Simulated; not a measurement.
# S interstitial in CdS: how the atoms around it move

An S interstitial in CdS, a crystal with space group F4̄3m: charge state −2, in a supercell of 55 atoms. The atoms were relaxed with r²SCAN.

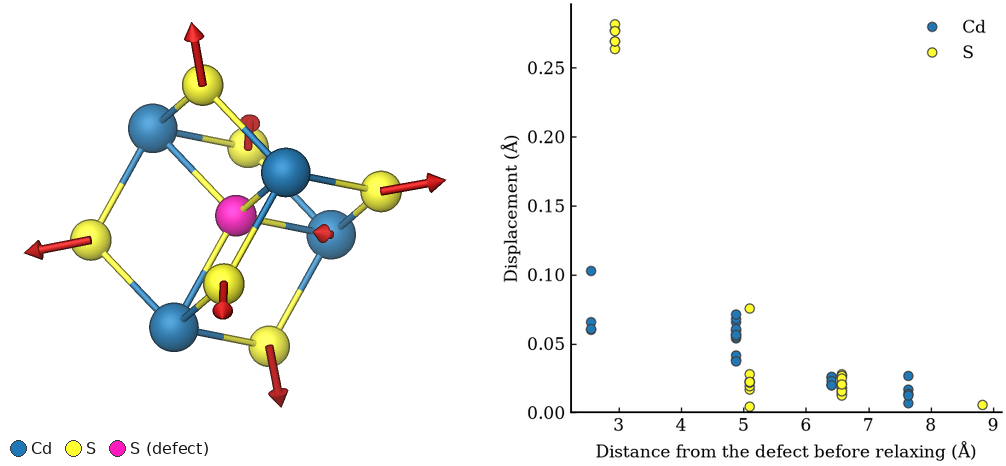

Left: the surroundings of the defect before relaxing, with arrows 5 times as long as the displacements. Right: how far each other atom moves.

The nearest neighbours of the S atom are four Cd. Their distance from it shrinks from 2.55 to 2.47 Å on average. The largest displacement of another atom is 0.28 Å; beyond 6.2 Å, half the shortest distance between a defect and its periodic image, no atom moves by more than 0.03 Å.

Run time: 16 s on 1 × NVIDIA H100 80GB HBM3 with 6 threads of AMD EPYC 7R13 (Zen 3), shared host (relaxation of atoms, r2SCAN, Cd27S28, 55 atoms, charge -2, k-mesh 1×1×1, cutoff 500 eV).
